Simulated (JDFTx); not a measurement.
Band-structure run, with input and output: Hf

- system: Hf (P6₃/mmc, 2 atoms in the cell)
- method: Kohn-Sham DFT of a periodic cell, PBE, PseudoDojo-SR-PBE-0.4.1-standard, no spin polarisation (JDFTx 1.7.0 (patched build))

The structure derives from an entry of the Crystallography Open Database.

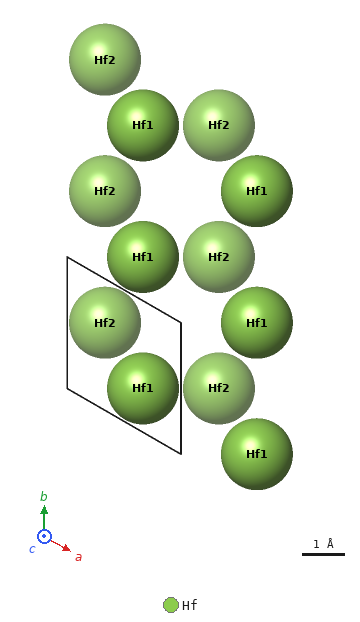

Fig. 1: The structure (spheres-only view of the cell of the calculation, repeated 2 × 3 × 1, along the c axis; atoms are numbered from 1 in the order of the input). An atom can appear more than once, as a periodic image.

Summary:

```json
{"quantity": "outcome", "value": "converged"}
{"quantity": "space group (tolerance 0.01 Å)", "value": "P6₃/mmc (194)"}
{"quantity": "electrons treated", "value": "24"}
{"quantity": "gap on the band path", "value": "0.00 eV"}
{"quantity": "hardware", "value": "1 thread of Intel Xeon @ 2.70GHz, 189 GiB of memory available, shared host"}
{"quantity": "wall time", "value": "18 s"}
{"quantity": "peak memory", "value": "0.1 GiB"}
```

Notes:

Spin–orbit coupling is left out, which matters for Hf.

The input:
```
include Hf.lattice
coords-type Lattice
include Hf.ionpos

ion-species pseudo/Hf.upf
elec-cutoff 29 232
elec-ex-corr gga-PBE
elec-smearing Fermi 0.0018374661
elec-n-bands 18
electronic-minimize nIterations 30 energyDiffThreshold 1e-06
davidson-band-ratio 1.3
forces-output-coords Cartesian
include path.kpoints
symmetries none
fix-electron-density run.$VAR

dump-name bands.$VAR
dump End Ecomponents EigStats BandEigs Kpoints Forces
```

File Hf.lattice:
```
lattice \
    6.0408875026    -3.0204437513     0.0000000000 \
    0.0000000000     5.2315620387     0.0000000000 \
    0.0000000000     0.0000000000     9.5578567931
```

File Hf.ionpos:
```
ion Hf     0.6666666667     0.3333333333     0.7500000000 1
ion Hf     0.3333333333     0.6666666667     0.2500000000 1
```

File path.kpoints:
```
kpoint +0.0000000000 +0.0000000000 +0.0000000000 0.020000000000
kpoint +0.0833333333 +0.0000000000 +0.0000000000 0.020000000000
kpoint +0.1666666667 +0.0000000000 +0.0000000000 0.020000000000
kpoint +0.2500000000 +0.0000000000 +0.0000000000 0.020000000000
kpoint +0.3333333333 +0.0000000000 +0.0000000000 0.020000000000
kpoint +0.4166666667 +0.0000000000 +0.0000000000 0.020000000000
kpoint +0.5000000000 +0.0000000000 +0.0000000000 0.020000000000
kpoint +0.4444444444 +0.1111111111 +0.0000000000 0.020000000000
kpoint +0.3888888889 +0.2222222222 +0.0000000000 0.020000000000
kpoint +0.3333333333 +0.3333333333 +0.0000000000 0.020000000000
kpoint +0.2916666667 +0.2916666667 +0.0000000000 0.020000000000
kpoint +0.2500000000 +0.2500000000 +0.0000000000 0.020000000000
kpoint +0.2083333333 +0.2083333333 +0.0000000000 0.020000000000
kpoint +0.1666666667 +0.1666666667 +0.0000000000 0.020000000000
kpoint +0.1250000000 +0.1250000000 +0.0000000000 0.020000000000
kpoint +0.0833333333 +0.0833333333 +0.0000000000 0.020000000000
kpoint +0.0416666667 +0.0416666667 +0.0000000000 0.020000000000
kpoint +0.0000000000 +0.0000000000 +0.0000000000 0.020000000000
kpoint +0.0000000000 +0.0000000000 +0.1666666667 0.020000000000
kpoint +0.0000000000 +0.0000000000 +0.3333333333 0.020000000000
kpoint +0.0000000000 +0.0000000000 +0.5000000000 0.020000000000
kpoint +0.0714285714 +0.0000000000 +0.5000000000 0.020000000000
kpoint +0.1428571429 +0.0000000000 +0.5000000000 0.020000000000
kpoint +0.2142857143 +0.0000000000 +0.5000000000 0.020000000000
kpoint +0.2857142857 +0.0000000000 +0.5000000000 0.020000000000
kpoint +0.3571428571 +0.0000000000 +0.5000000000 0.020000000000
kpoint +0.4285714286 +0.0000000000 +0.5000000000 0.020000000000
kpoint +0.5000000000 +0.0000000000 +0.5000000000 0.020000000000
kpoint +0.4583333333 +0.0833333333 +0.5000000000 0.020000000000
kpoint +0.4166666667 +0.1666666667 +0.5000000000 0.020000000000
kpoint +0.3750000000 +0.2500000000 +0.5000000000 0.020000000000
kpoint +0.3333333333 +0.3333333333 +0.5000000000 0.020000000000
kpoint +0.2962962963 +0.2962962963 +0.5000000000 0.020000000000
kpoint +0.2592592593 +0.2592592593 +0.5000000000 0.020000000000
kpoint +0.2222222222 +0.2222222222 +0.5000000000 0.020000000000
kpoint +0.1851851852 +0.1851851852 +0.5000000000 0.020000000000
kpoint +0.1481481481 +0.1481481481 +0.5000000000 0.020000000000
kpoint +0.1111111111 +0.1111111111 +0.5000000000 0.020000000000
kpoint +0.0740740741 +0.0740740741 +0.5000000000 0.020000000000
kpoint +0.0370370370 +0.0370370370 +0.5000000000 0.020000000000
kpoint +0.0000000000 +0.0000000000 +0.5000000000 0.020000000000
kpoint +0.5000000000 +0.0000000000 +0.5000000000 0.020000000000
kpoint +0.5000000000 +0.0000000000 +0.3333333333 0.020000000000
kpoint +0.5000000000 +0.0000000000 +0.1666666667 0.020000000000
kpoint +0.5000000000 +0.0000000000 +0.0000000000 0.020000000000
kpoint +0.3333333333 +0.3333333333 +0.0000000000 0.020000000000
kpoint +0.3333333333 +0.3333333333 +0.1250000000 0.020000000000
kpoint +0.3333333333 +0.3333333333 +0.2500000000 0.020000000000
kpoint +0.3333333333 +0.3333333333 +0.3750000000 0.020000000000
kpoint +0.3333333333 +0.3333333333 +0.5000000000 0.020000000000
```

Launched with:
```bash
jdftx -c 1 -i bands.in -o bands.out
```

What the program printed:
```
*************** JDFTx 1.7.0 (patched build) ***************

Input parsed successfully to the following command list (including defaults):

basis kpoint-dependent
coords-type Lattice
core-overlap-check vector
coulomb-interaction Periodic
davidson-band-ratio 1.3
dump End Forces BandEigs EigStats Ecomponents Kpoints
dump-name bands.$VAR
elec-cutoff 29 232
elec-eigen-algo Davidson
elec-ex-corr gga-PBE
elec-n-bands 18 1
elec-smearing Fermi 0.00183747
electronic-minimize  \
	dirUpdateScheme      FletcherReeves \
	linminMethod         DirUpdateRecommended \
	nIterations          30 \
	history              15 \
	knormThreshold       0 \
	maxThreshold         no \
	energyDiffThreshold  1e-06 \
	nEnergyDiff          2 \
	convergeAll          no \
	alphaTstart          1 \
	alphaTmin            1e-10 \
	updateTestStepSize   yes \
	alphaTreduceFactor   0.1 \
	alphaTincreaseFactor 3 \
	nAlphaAdjustMax      3 \
	wolfeEnergy          0.0001 \
	wolfeGradient        0.9 \
	abortOnFailedStep    no \
	fdTest               no
exchange-regularization WignerSeitzTruncated
fix-electron-density run.$VAR
fluid None
fluid-ex-corr lda-TF lda-PZ
fluid-gummel-loop 10 1.000000e-05
fluid-minimize  \
	dirUpdateScheme      PolakRibiere \
	linminMethod         DirUpdateRecommended \
	nIterations          100 \
	history              15 \
	knormThreshold       0 \
	maxThreshold         no \
	energyDiffThreshold  0 \
	nEnergyDiff          2 \
	convergeAll          no \
	alphaTstart          1 \
	alphaTmin            1e-10 \
	updateTestStepSize   yes \
	alphaTreduceFactor   0.1 \
	alphaTincreaseFactor 3 \
	nAlphaAdjustMax      3 \
	wolfeEnergy          0.0001 \
	wolfeGradient        0.9 \
	abortOnFailedStep    no \
	fdTest               no
fluid-solvent H2O 55.338 ScalarEOS \
	epsBulk 78.4 \
	pMol 0.92466 \
	epsInf 1.77 \
	Pvap 1.06736e-10 \
	sigmaBulk 4.62e-05 \
	Rvdw 2.61727 \
	Res 1.42 \
	tauNuc 343133 \
	poleEl 15 7 1
forces-output-coords Cartesian
ion Hf   0.666666666700000   0.333333333300000   0.750000000000000 1
ion Hf   0.333333333300000   0.666666666700000   0.250000000000000 1
ion-species pseudo/Hf.upf
ion-width 0
ionic-minimize  \
	dirUpdateScheme      L-BFGS \
	linminMethod         DirUpdateRecommended \
	nIterations          0 \
	history              15 \
	knormThreshold       0.0001 \
	maxThreshold         no \
	energyDiffThreshold  1e-06 \
	nEnergyDiff          2 \
	convergeAll          no \
	alphaTstart          1 \
	alphaTmin            1e-10 \
	updateTestStepSize   yes \
	alphaTreduceFactor   0.1 \
	alphaTincreaseFactor 3 \
	nAlphaAdjustMax      3 \
	wolfeEnergy          0.0001 \
	wolfeGradient        0.9 \
	abortOnFailedStep    no \
	fdTest               no
kpoint   0.000000000000   0.000000000000   0.000000000000  0.02000000000000
kpoint   0.083333333300   0.000000000000   0.000000000000  0.02000000000000
kpoint   0.166666666700   0.000000000000   0.000000000000  0.02000000000000
kpoint   0.250000000000   0.000000000000   0.000000000000  0.02000000000000
kpoint   0.333333333300   0.000000000000   0.000000000000  0.02000000000000
kpoint   0.416666666700   0.000000000000   0.000000000000  0.02000000000000
kpoint   0.500000000000   0.000000000000   0.000000000000  0.02000000000000
kpoint   0.444444444400   0.111111111100   0.000000000000  0.02000000000000
kpoint   0.388888888900   0.222222222200   0.000000000000  0.02000000000000
kpoint   0.333333333300   0.333333333300   0.000000000000  0.02000000000000
kpoint   0.291666666700   0.291666666700   0.000000000000  0.02000000000000
kpoint   0.250000000000   0.250000000000   0.000000000000  0.02000000000000
kpoint   0.208333333300   0.208333333300   0.000000000000  0.02000000000000
kpoint   0.166666666700   0.166666666700   0.000000000000  0.02000000000000
kpoint   0.125000000000   0.125000000000   0.000000000000  0.02000000000000
kpoint   0.083333333300   0.083333333300   0.000000000000  0.02000000000000
kpoint   0.041666666700   0.041666666700   0.000000000000  0.02000000000000
kpoint   0.000000000000   0.000000000000   0.000000000000  0.02000000000000
kpoint   0.000000000000   0.000000000000   0.166666666700  0.02000000000000
kpoint   0.000000000000   0.000000000000   0.333333333300  0.02000000000000
kpoint   0.000000000000   0.000000000000   0.500000000000  0.02000000000000
kpoint   0.071428571400   0.000000000000   0.500000000000  0.02000000000000
kpoint   0.142857142900   0.000000000000   0.500000000000  0.02000000000000
kpoint   0.214285714300   0.000000000000   0.500000000000  0.02000000000000
kpoint   0.285714285700   0.000000000000   0.500000000000  0.02000000000000
kpoint   0.357142857100   0.000000000000   0.500000000000  0.02000000000000
kpoint   0.428571428600   0.000000000000   0.500000000000  0.02000000000000
kpoint   0.500000000000   0.000000000000   0.500000000000  0.02000000000000
kpoint   0.458333333300   0.083333333300   0.500000000000  0.02000000000000
kpoint   0.416666666700   0.166666666700   0.500000000000  0.02000000000000
kpoint   0.375000000000   0.250000000000   0.500000000000  0.02000000000000
kpoint   0.333333333300   0.333333333300   0.500000000000  0.02000000000000
kpoint   0.296296296300   0.296296296300   0.500000000000  0.02000000000000
kpoint   0.259259259300   0.259259259300   0.500000000000  0.02000000000000
kpoint   0.222222222200   0.222222222200   0.500000000000  0.02000000000000
kpoint   0.185185185200   0.185185185200   0.500000000000  0.02000000000000
kpoint   0.148148148100   0.148148148100   0.500000000000  0.02000000000000
kpoint   0.111111111100   0.111111111100   0.500000000000  0.02000000000000
kpoint   0.074074074100   0.074074074100   0.500000000000  0.02000000000000
kpoint   0.037037037000   0.037037037000   0.500000000000  0.02000000000000
kpoint   0.000000000000   0.000000000000   0.500000000000  0.02000000000000
kpoint   0.500000000000   0.000000000000   0.500000000000  0.02000000000000
kpoint   0.500000000000   0.000000000000   0.333333333300  0.02000000000000
kpoint   0.500000000000   0.000000000000   0.166666666700  0.02000000000000
kpoint   0.500000000000   0.000000000000   0.000000000000  0.02000000000000
kpoint   0.333333333300   0.333333333300   0.000000000000  0.02000000000000
kpoint   0.333333333300   0.333333333300   0.125000000000  0.02000000000000
kpoint   0.333333333300   0.333333333300   0.250000000000  0.02000000000000
kpoint   0.333333333300   0.333333333300   0.375000000000  0.02000000000000
kpoint   0.333333333300   0.333333333300   0.500000000000  0.02000000000000
kpoint-folding 1 1 1
latt-move-scale 1 1 1
latt-scale 1 1 1
lattice  \
	   6.040887502600000   -3.020443751300000    0.000000000000000  \
	   0.000000000000000    5.231562038700000    0.000000000000000  \
	   0.000000000000000    0.000000000000000    9.557856793099999
lattice-minimize  \
	dirUpdateScheme      L-BFGS \
	linminMethod         DirUpdateRecommended \
	nIterations          0 \
	history              15 \
	knormThreshold       0 \
	maxThreshold         no \
	energyDiffThreshold  1e-06 \
	nEnergyDiff          2 \
	convergeAll          no \
	alphaTstart          1 \
	alphaTmin            1e-10 \
	updateTestStepSize   yes \
	alphaTreduceFactor   0.1 \
	alphaTincreaseFactor 3 \
	nAlphaAdjustMax      3 \
	wolfeEnergy          0.0001 \
	wolfeGradient        0.9 \
	abortOnFailedStep    no \
	fdTest               no
lcao-params -1 1e-06 0.00183747
pcm-variant GLSSA13
perturb-minimize  \
	nIterations            0 \
	algorithm              MINRES \
	residualTol            0.0001 \
	residualDiffThreshold  0.0001 \
	CGBypass               no \
	recomputeResidual      no
spintype no-spin
subspace-rotation-factor 1 yes
symmetries none
symmetry-threshold 0.0001

Applied RMS atom displacement 0 bohrs to make symmetries exact.

---------- Initializing the Grid ----------
R =
[      6.04089     -3.02044            0  ]
[            0      5.23156            0  ]
[            0            0      9.55786  ]
unit cell volume = 302.06
G =
[    1.04011   0.600508         -0  ]
[          0    1.20102          0  ]
[          0         -0   0.657384  ]
Minimum fftbox size, Smin = [  44  44  68  ]
Chosen fftbox size, S = [  48  48  70  ]

---------- Initializing tighter grid for wavefunction operations ----------
R =
[      6.04089     -3.02044            0  ]
[            0      5.23156            0  ]
[            0            0      9.55786  ]
unit cell volume = 302.06
G =
[    1.04011   0.600508         -0  ]
[          0    1.20102          0  ]
[          0         -0   0.657384  ]
Minimum fftbox size, Smin = [  32  32  48  ]
Chosen fftbox size, S = [  32  32  48  ]

---------- Exchange Correlation functional ----------
Initalized PBE GGA exchange.
Initalized PBE GGA correlation.

---------- Setting up pseudopotentials ----------
Width of ionic core gaussian charges (only for fluid interactions / plotting) set to 0

Reading pseudopotential file 'pseudo/Hf.upf':
  'Hf' pseudopotential, 'PBE' functional
  Generated using ONCVPSP code by D. R. Hamann
  12 valence electrons, 4 orbitals, 8 projectors, 1001 radial grid points, with lMax = 3
    5S    l: 0   occupation:  2.0   eigenvalue: -2.462799
    5P    l: 1   occupation:  6.0   eigenvalue: -1.307320
    5D    l: 2   occupation:  2.0   eigenvalue: -0.098817
    6S    l: 0   occupation:  2.0   eigenvalue: -0.187732
  Core radius for overlap checks: 2.38 bohrs.

Initialized 1 species with 2 total atoms.

Folded 50 k-points by 1x1x1 to 50 k-points.

---------- Setting up k-points, bands, fillings ----------
No reducable k-points.
Computing the number of bands and number of electrons
Calculating initial fillings.
nElectrons:  24.000000   nBands: 18   nStates: 50

----- Setting up reduced wavefunction bases (one per k-point) -----
average nbasis = 2256.180 , ideal nbasis = 2253.116

---------- Setting up ewald sum ----------
Optimum gaussian width for ewald sums = 2.384712 bohr.
Real space sum over 1521 unit cells with max indices [  6  6  4  ]
Reciprocal space sum over 2057 terms with max indices [  5  5  8  ]

---------- Allocating electronic variables ----------
Reading n from file 'run.n' ... done
Initializing wave functions:  linear combination of atomic orbitals

----------- Band structure minimization -------------
Minimization will be done independently for each quantum number.

---- Minimization of quantum number:     0  [ +0.0000000 +0.0000000 +0.0000000 ]  0.040000000 ----
BandDavidson: Iter:   0  Eband: -0.050944806749760
BandDavidson: Iter:   1  Eband: -0.051923028452692  dEband: -9.782217e-04
BandDavidson: Iter:   2  Eband: -0.057791595674688  dEband: -5.868567e-03
BandDavidson: Iter:   3  Eband: -0.058894865193344  dEband: -1.103270e-03
[... 655 lines of inner loops ...]
BandDavidson: Iter:   9  Eband: -0.052539269454982  dEband: -1.124410e-06
BandDavidson: Iter:  10  Eband: -0.052540112981270  dEband: -8.435263e-07
BandDavidson: Converged (dEband<1.000000e-06)
	FillingsUpdate:  mu: +0.540206666  nElectrons: 24.000000
WARNING: these k-points are no uniform mesh, so that mu and the fillings of partly filled bands are only those of these points: take mu from the calculation that made the density or potential.

Dumping 'bands.eigStats' ...
	eMin: -1.738561 at state 0 ( [ +0.000000 +0.000000 +0.000000 ] spin 0 )
	HOMO: +0.539197 at state 39 ( [ +0.037037 +0.037037 +0.500000 ] spin 0 )
	mu  : +0.540207
	LUMO: +0.542795 at state 40 ( [ +0.000000 +0.000000 +0.500000 ] spin 0 )
	eMax: +0.775520 at state 44 ( [ +0.500000 +0.000000 +0.000000 ] spin 0 )
	HOMO-LUMO gap: +0.003598
	Optical gap  : +0.009551 at state 15 ( [ +0.083333 +0.083333 +0.000000 ] spin 0 )
Done!
```
